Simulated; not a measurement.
**MgSc: how the settings move a relaxation**

Question: which choices in the input matter for MgSc?

Program: an electronic-structure code. Level of theory: reference: DFT, PBEsol, PAW with the program's default frozen-core files, scalar-relativistic; relaxation of cell and atoms. These are calculated values, not measurements.

### 1 The structure to begin with

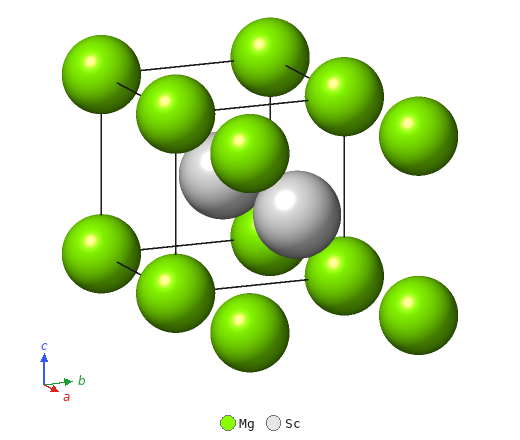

The starting structure, seen slightly off an axis (magnesium green, scandium white). 2×1×1 cells are drawn. Atoms on the faces are drawn again on the opposite ones.

Structure file:

```cif
data_structure
_symmetry_space_group_name_H-M 'P 1'
_symmetry_Int_Tables_number 1
_cell_length_a 3.5965
_cell_length_b 3.5965
_cell_length_c 3.5965
_cell_angle_alpha 90.000
_cell_angle_beta 90.000
_cell_angle_gamma 90.000
_cell_volume 46.52
loop_
_atom_site_label
_atom_site_type_symbol
_atom_site_fract_x
_atom_site_fract_y
_atom_site_fract_z
_atom_site_occupancy
Mg1 Mg 0.00000 0.00000 0.00000 1
Sc1 Sc 0.50000 0.50000 0.50000 1
```

### 2 Reference

The input, input.yaml:

```yaml
crystal:
  lattice:
    - [3.59645124, 0.0, 0.0]
    - [0.0, 3.59645124, 0.0]
    - [0.0, 0.0, 3.59645124]
  atoms:
    - { symbol: Mg, position: [0.0, 0.0, 0.0] }
    - { symbol: Sc, position: [0.5, 0.5, 0.5] }
kpoints:
  mp_grid: { grid: [10, 10, 10] }
scf:
  occupations: { method: fermi_dirac, width: 0.08 }
hamiltonian:
  xc: pbesol
  pseudopotentials: { kind: paw }
relax:
  f_tol: 0.002
  max_steps: 80
  cell: {}
output:
  forces: true
  stress: true
  write_density: true
  write_potential: true
  elf: true
  volumetric_format: npy
```

Run with:

```sh
> dft run input.yaml --threads 1 --pin off --max-ram 3072MiB --backend cpu --events-out ev --progress --plain --runs-dir out
```

The main lines of its log:

```text
[...]
Basis set: ecut = 420 eV, 925 PW (Γ), exchange–correlation on 50×50×50 points (8 copies of the dense FFT grid, shifted against one another)
[...]
k-points: 56 of 1000
[...]
SCF iter   1: F=—  HF=-4023.507218 eV  |F-HF|=—  |Δ(HF+E_count)|=         —  Δρ=3.83e-3  dr2=6.53e-3  ethr=1.77e-3  ⟨swp⟩=4.9  Hψ=3702  notcnv=0
preconditioner: auto → none  [metal: Δε(μ)=0.028 eV  Ē_g=3.689 eV  σ=0.080 eV  W_gap=0.09  n_scr=6 (ndim 8)  ℏωp=12.2 eV  f_vac=0.000  D(μ)=2.41/eV (n_scr^D=26)  sad-step TF]
SCF iter   2: F=—  HF=-4023.504731 eV  |F-HF|=—  |Δ(HF+E_count)|=   2.49e-3  Δρ=2.16e-3  dr2=2.38e-3  ethr=3.11e-5  ⟨swp⟩=2.1  Hψ=1572  notcnv=0
[...]
relax step   1: F+E_penalty+E_count = -4023.50416672 eV  Δ(F+E_penalty+E_count) = +0.000e0 eV  max|allowed force component| = 2.071e-30 eV/Å  Δτ_max = 0.0000 Å  P = -1.350 GPa  Ω = 46.518 Å³  (6 SCF iters, dr2 threshold 1.00e-7 eV, accepted)
[...]
Basis set: ecut = 420 eV, 895 PW (Γ), exchange–correlation on 50×50×50 points (8 copies of the dense FFT grid, shifted against one another)
[...]
relax step   2: F+E_penalty+E_count = -4023.50960766 eV  Δ(F+E_penalty+E_count) = -5.441e-3 eV  max|allowed force component| = 6.492e-31 eV/Å  Δτ_max = 0.0000 Å  P = +0.153 GPa  Ω = 45.120 Å³  energy of the carried Pulay correction = +6.166e-5 eV  (6 SCF iters
[...]
relax step   3: F+E_penalty+E_count = -4023.50966488 eV  Δ(F+E_penalty+E_count) = -5.722e-5 eV  max|allowed force component| = 3.147e-30 eV/Å  Δτ_max = 0.0000 Å  P = -0.006 GPa  Ω = 45.259 Å³  energy of the carried Pulay correction = +5.548e-5 eV  (6 SCF iters
Basis set: ecut = 420 eV, 895 PW (Γ), exchange–correlation on 48×48×48 points (8 copies of the dense FFT grid, shifted against one another)
[...]
SCF iter   7: F=-4023.509607 eV  HF=-4023.509607 eV  |F-HF|=4.55e-13  |Δ(HF+E_count)|=  4.55e-13  Δρ=1.56e-9  dr2=4.82e-16  ethr=1.00e-12  ⟨swp⟩=1.0  Hψ=840  notcnv=0
SCF iter   8: F=-4023.509607 eV  HF=-4023.509607 eV  |F-HF|=1.36e-12  |Δ(HF+E_count)|=  4.55e-13  Δρ=3.61e-10  dr2=4.22e-17  ethr=1.00e-12  ⟨swp⟩=2.1  Hψ=2460  notcnv=0
[...]
relax step   4: F+E_penalty+E_count = -4023.50960724 eV  Δ(F+E_penalty+E_count) = +5.765e-5 eV  max|allowed force component| = 3.722e-30 eV/Å  Δτ_max = 0.0000 Å  P = -0.005 GPa  Ω = 45.259 Å³  stress off target by 5.09e-3 GPa  SCF on the basis re-selected at t
[...]
SCF converged after 8 iterations
Free energy (F): -4023.509607 eV
[...]
E sigma→0 (E₀):  -4023.484535 eV
[...]
Fermi energy:    7.765295 eV
[...]
  P = ⅓ Tr σ = -0.0051 GPa (-0.051 kbar)
[...]
--- Relaxed structure (3 steps of the walk, 3 accepted, 1 SCFs on fresh bases) ---
[...]
```

Run time: 5 s. Hardware: 1 thread of Intel Xeon 6975P-C (Granite Rapids), shared host; peak memory 0.4 GiB.

### 3 Changed: xc r2scan

Changes to input.yaml since step 2:

```diff
@@ -13,3 +13,3 @@
 hamiltonian:
-  xc: pbesol
+  xc: r2scan
   pseudopotentials: { kind: paw }
```

Run with:

```sh
> dft run input.yaml --threads 1 --pin off --max-ram 3072MiB --backend cpu --events-out ev --progress --plain --runs-dir out
```

The log of the run (excerpt; [...] marks lines left out):

```text
[...]
Pseudopotentials: kind: paw
Pseudopotential: Mg, paw, valence charge 10, recommended cutoff 500 eV (meta_gga), Mg.paw
Pseudopotential: Sc, paw, valence charge 11, recommended cutoff 500 eV (meta_gga), Sc.paw
Functional definition: r2SCAN
[...]
Crystal: 2 atoms, lattice volume = 46.518 Å³
Basis set: ecut = 500 eV, 1189 PW (Γ), exchange–correlation on 108×108×108 points (64 copies of the dense FFT grid, shifted against one another)
Bands: 15, of which v1, the nominal top of the filled ones, is band 11 counted from 1 (10 counted from 0)
Symmetry: 48 space group operations
Space group: Pm-3m (ITA 221), of the structure as read, at distance tolerance 3.6e-5 Å
k-points: 56 of 1000
[...]
SCF iter   1: F=—  HF=-4067.116831 eV  |F-HF|=—  |Δ(HF+E_count)|=         —  Δρ=1.23e-2  dr2=8.82e-2  dr2_τ=2.27e-3  ethr=1.77e-3  ⟨swp⟩=4.9  Hψ=3736  notcnv=0
[...]
relax step   1: F+E_penalty+E_count = -4067.11686945 eV  Δ(F+E_penalty+E_count) = +0.000e0 eV  max|allowed force component| = 2.422e-29 eV/Å  Δτ_max = 0.0000 Å  P = +0.092 GPa  Ω = 46.518 Å³  (6 SCF iters, dr2 threshold 1.00e-7 eV, accepted)
[...]
relax step   2: F+E_penalty+E_count = -4067.11685334 eV  Δ(F+E_penalty+E_count) = +1.611e-5 eV  max|allowed force component| = 4.207e-30 eV/Å  Δτ_max = 0.0000 Å  P = -0.016 GPa  Ω = 46.615 Å³  energy of the carried Pulay correction = -3.888e-5 eV  (4 SCF iters, dr2 threshold 2.12e-8 eV, accepted)
[...]
SCF converged after 4 iterations
Free energy (F): -4067.116891 eV
[...]
E sigma→0 (E₀):  -4067.094510 eV
Entropy (-TS):   -0.044762 eV (-22.381 meV/atom)
Fermi energy:    7.576673 eV
[...]
--- Forces (eV/Å), atoms counted from 1 ---
  atom   1  Mg     0.00000000     0.00000000     0.00000000
  atom   2  Sc     0.00000000    -0.00000000    -0.00000000
[...]
--- Stress (GPa, compression-positive) ---
       -0.015872      -0.000000      -0.000000
       -0.000000      -0.015872       0.000000
       -0.000000       0.000000      -0.015872
  P = ⅓ Tr σ = -0.0159 GPa (-0.159 kbar)
--- Band table (eV; the first three rows and the last of 56) ---
  k-point 0: bands = ["-70.3216", "-44.4481", "-35.4203", "-35.4203", "-35.4203", "-22.0304", "-22.0304", "-22.0304", "1.2178", "7.4959", "7.4959", "10.1760", "10.1760", "10.1760", "13.0095"]
[...]
--- Relaxed structure (2 steps of the walk, 2 accepted, 1 SCFs on fresh bases) ---
  F+E_penalty+E_count = -4067.11689088 eV   max|allowed force component| = 3.254e-30 eV/Å   (the final SCF, on the basis selected at the relaxed cell)
  cell:  # Å, volume = 46.6145 Å³
    - [3.5989328998000047, -2.4074124304840445e-35, -8.024708101613482e-36]
    - [-2.4074124304840445e-35, 3.5989328998000047, 4.012354050806741e-36]
    - [-8.024708101613482e-36, 4.012354050806741e-36, 3.5989328998000047]
  atoms:
    - { symbol: Mg, position: [2.17898936549517e-39, 8.71595746198068e-39, 0.0] }
    - { symbol: Sc, position: [0.5, 0.5, 0.5] }
```

Wall time 7.7 s (1 thread of Intel Xeon 6975P-C (Granite Rapids), shared host); peak memory 0.5 GiB.

After a change of functional the difference of the totals has no physical meaning; the final volume goes from 45.26 to 46.61 Å³. Cost: 14 SCF cycles against 26, 7.7 s against 5 s.

### 4 All runs together

| run | ending | energy change | pressure (GPa) | gap (eV) | force (eV/Å) | cycles | time |
| --- | --- | --- | --- | --- | --- | --- | --- |
| reference | converged | - | 0.0 | 0.00 | 0.00 | 26 | 5 s |
| 1: xc r2scan | converged | not comparable | 0.0 | 0.00 | 0.00 | 14 | 7.7 s |

Total energies don't compare across a change of functional; the final volume goes from 45.26 to 46.61 Å³. Cost: 14 SCF cycles against 26, 7.7 s against 5 s.
